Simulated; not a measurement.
# Energy of Si along a strain of the cell

System: Si (Fmmm, 4 atoms in the cell).
Method: DFT PBE, scalar-relativistic, plane waves, PAW, PAW set soft_1, no spin polarisation.

The 7 runs differ only in the geometry, by a strain of the cell at fixed fractional positions. Against run 4, the strain is εxx = η, εxy = 0.07 η and εyy = η. The structure derives from a Materials Project entry.

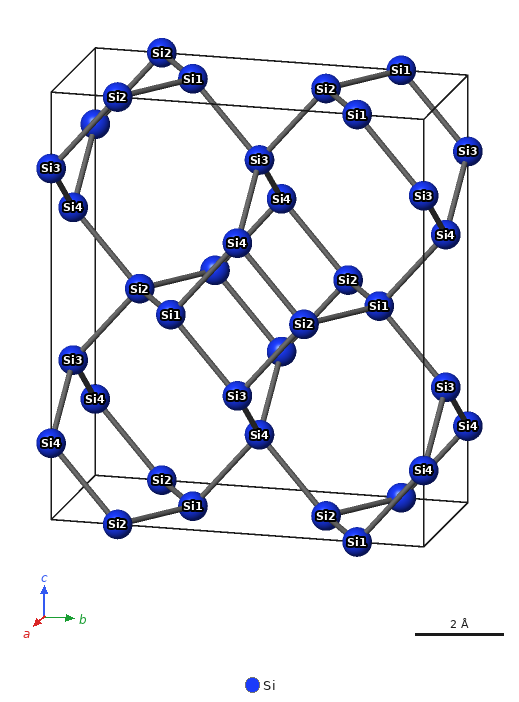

Figure 1. The structure of run 4 (ball-and-stick view of the cell 4 times as large as that of the calculation, set on its symmetry axes, seen slightly off an axis; atoms are numbered from 1 in the order of the input).

### Input of run 4
```yaml
crystal:
  lattice:
    - [-3.5797740421, 3.5797740421, 1.9304179815]
    - [3.5797740421, -3.5797740421, 1.9304179815]
    - [3.1113923917, 3.1113923917, -1.9304179815]
  atoms:
    - { symbol: Si, position: [0.1786105079, 0.1786105079, 0.3572210158] }
    - { symbol: Si, position: [0.8213894921, 0.8213894921, 0.6427789842] }
    - { symbol: Si, position: [0.1786105079, 0.8213894921, 0.0] }
    - { symbol: Si, position: [0.8213894921, 0.1786105079, 0.0] }
basis:
  ecutwfc: 420
kpoints:
  mp_grid: { grid: [10, 10, 10] }
hamiltonian:
  xc: pbe
  pseudopotentials: { kind: paw, paw: { folder: soft_1 } }
scf:
  occupations: { method: gaussian, width: 0.05 }
output:
  forces: true
  stress: true
  eigenvalues: true
```

Command:
```bash
dft run input.yaml --threads 1 --pin off --max-ram 2048MiB --backend cpu --events-out ev --progress --plain --runs-dir out
```

Lattice vectors (Å) and fractional positions of run 4:
```
  -3.579774    3.579774    1.930418
   3.579774   -3.579774    1.930418
   3.111392    3.111392   -1.930418
Si  0.178611  0.178611  0.357221
Si  0.821389  0.821389  0.642779
Si  0.178611  0.821389  0.000000
Si  0.821389  0.178611 -0.000000
```

Run 3 differs from it as follows:
```diff
-    - [-3.5797740421, 3.5797740421, 1.9304179815]
-    - [3.5797740421, -3.5797740421, 1.9304179815]
-    - [3.1113923917, 3.1113923917, -1.9304179815]
+    - [-3.4543146714, 3.4543146714, 1.9304179815]
+    - [3.4543146714, -3.4543146714, 1.9304179815]
+    - [2.9859330211, 2.9859330211, -1.9304179815]
```

### Results, with one run withheld

| run | strain parameter η (%) | free energy per atom, from the lowest run given (meV) | pressure (GPa) |
| --- | --- | --- | --- |
| 1 | −11.3054 | 452.51 | 31.23 |
| 2 | −7.5369 | 176.65 | 16.85 |
| 3 | −3.7685 | ? | ? |
| 4 | 0.0000 | 0.00 | −0.24 |
| 5 | 7.5369 | 132.92 | −8.08 |
| 6 | 11.3054 | 266.76 | −9.91 |
| 7 | 15.0739 | 425.74 | −10.82 |

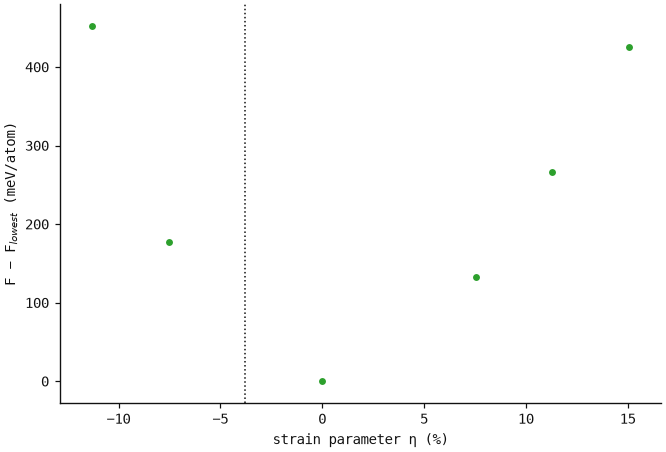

Figure 2. Free energy per atom of the runs given; the dotted line marks run 3.

What should run 3 give?

A cubic polynomial in the coordinate, fitted to the 6 runs given, misses them by at most 5.29 meV per atom. With x = η − 2.5123, it reads F = 13.837 + 13.609 x + 2.3507 x² − 0.066483 x³ (meV per atom). At run 3 it gives 37.57 meV per atom, and the run itself gives 37.13. The fit has its minimum at η = −0.0942 %.

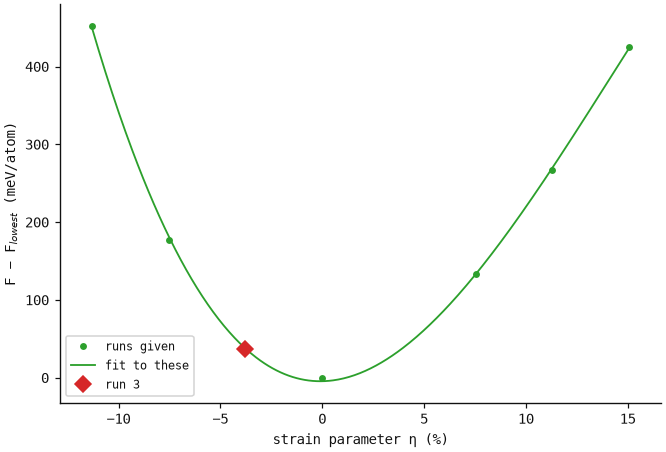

Figure 3. The fit and the withheld run.

### Output, shortened to warnings, some set-up lines, iterations and results (run 3)
```
Basis set: ecut = 420 eV, 1553 PW (Γ), exchange–correlation on 72×72×64 points (8 copies of the dense FFT grid, shifted against one another)
Symmetry: 8 space group operations
k-points: 171 of 1000
Initial density: superposition of atomic densities (chi_scale 0.1, normalization cell)
[...]
SCF iter   1: F=—  HF=-2542.996149 eV  |F-HF|=—  |Δ(HF+E_count)|=         —  Δρ=4.81e-2  dr2=1.89e0  ethr=3.10e-3  ⟨swp⟩=7.6  Hψ=16986  notcnv=0
SCF iter   2: F=—  HF=-2542.685171 eV  |F-HF|=—  |Δ(HF+E_count)|=   3.11e-1  Δρ=2.88e-2  dr2=7.43e-1  ethr=3.10e-3  ⟨swp⟩=1.1  Hψ=3455  notcnv=0
SCF iter   3: F=—  HF=-2542.493862 eV  |F-HF|=—  |Δ(HF+E_count)|=   1.91e-1  Δρ=3.65e-3  dr2=1.57e-2  ethr=3.10e-3  ⟨swp⟩=2.9  Hψ=4040  notcnv=0
SCF iter   4: F=—  HF=-2542.501804 eV  |F-HF|=—  |Δ(HF+E_count)|=   7.94e-3  Δρ=8.01e-4  dr2=1.14e-3  ethr=9.83e-5  ⟨swp⟩=2.6  Hψ=4129  notcnv=0  defer=1
SCF iter   5: F=—  HF=-2542.502757 eV  |F-HF|=—  |Δ(HF+E_count)|=   9.53e-4  Δρ=2.16e-4  dr2=4.90e-5  ethr=7.10e-6  ⟨swp⟩=2.1  Hψ=3370  notcnv=0  defer=1
SCF iter   6: F=—  HF=-2542.502870 eV  |F-HF|=—  |Δ(HF+E_count)|=   1.13e-4  Δρ=4.80e-5  dr2=3.86e-6  ethr=3.06e-7  ⟨swp⟩=2.0  Hψ=3388  notcnv=0  defer=1
SCF iter   7: F=—  HF=-2542.502874 eV  |F-HF|=—  |Δ(HF+E_count)|=   3.24e-6  Δρ=1.15e-5  dr2=2.61e-7  ethr=2.42e-8  ⟨swp⟩=2.1  Hψ=3355  notcnv=0  defer=1
SCF iter   8: F=-2542.502874 eV  HF=-2542.502874 eV  |F-HF|=2.99e-8  |Δ(HF+E_count)|=   2.00e-7  Δρ=3.86e-6  dr2=2.16e-8  ethr=6.25e-10  ⟨swp⟩=6.6  Hψ=11022  notcnv=0
SCF 1 converged in 8 iterations: F = -2542.502874 eV  dr2 = 2.16e-8
SCF converged after 8 iterations
Free energy (F): -2542.502874 eV
Harris-Foulkes:  -2542.502874 eV  (|F-HF|=2.99e-8)
Internal energy: -2542.502386 eV  (E = F + TS)
E sigma→0 (E₀):  -2542.502630 eV
Entropy (-TS):   -0.000488 eV (-0.122 meV/atom)
Fermi energy:    6.754229 eV
--- Per-component energies (eV) ---
  E_band       = 17.342151
  E_kinetic    = 165.539919
  E_local      = -116.773896  (includes V_loc(G=0)·N_el)
  E_nonlocal   = 92.388997
  E_hartree    = 37.528774
  E_xc         = -226.910965
  E_vxc        = -192.351003  (∫ρ·V_xc dr)
  E_paw        = -2046.504493  (= ΣΔE_a)
  E_vpaw       = -6.519335  (= ΣTr[D̂ρ^β])
  E_aug_tail   = 0.000152  (compensation charges beyond the density's cutoff)
  E_ewald      = -447.770874
  E_smearing   = -0.000488  (= −TS)
  E_closure    = 0.000000  (closes the sum)
  Σ components = -2542.502874   (vs F -2542.502874, Δ=0.00e0)
--- Forces (eV/Å), atoms counted from 1 ---
  atom   1  Si     0.02787512     0.02787512    -0.00000000
  atom   2  Si    -0.02787512    -0.02787512     0.00000000
  atom   3  Si    -0.92438831     0.92438831     0.00000000
  atom   4  Si     0.92438831    -0.92438831     0.00000000
  max |Σ_I F_I| component: 2.22e-16 eV/Å
--- Stress (GPa, compression-positive) ---
        8.210559       3.848193       0.000000
        3.848193       8.210559       0.000000
        0.000000       0.000000       3.773684
  P = ⅓ Tr σ = 6.7316 GPa (67.316 kbar)
```

Run times: 7 timed runs behind this (PBE single point; inputs of 4 atoms) took 8.3 to 13 s of wall time each (median 10 s), on one thread of AMD EPYC 7R43 (Zen 3). The hosts were shared, so the times are rough. The program was a development build.
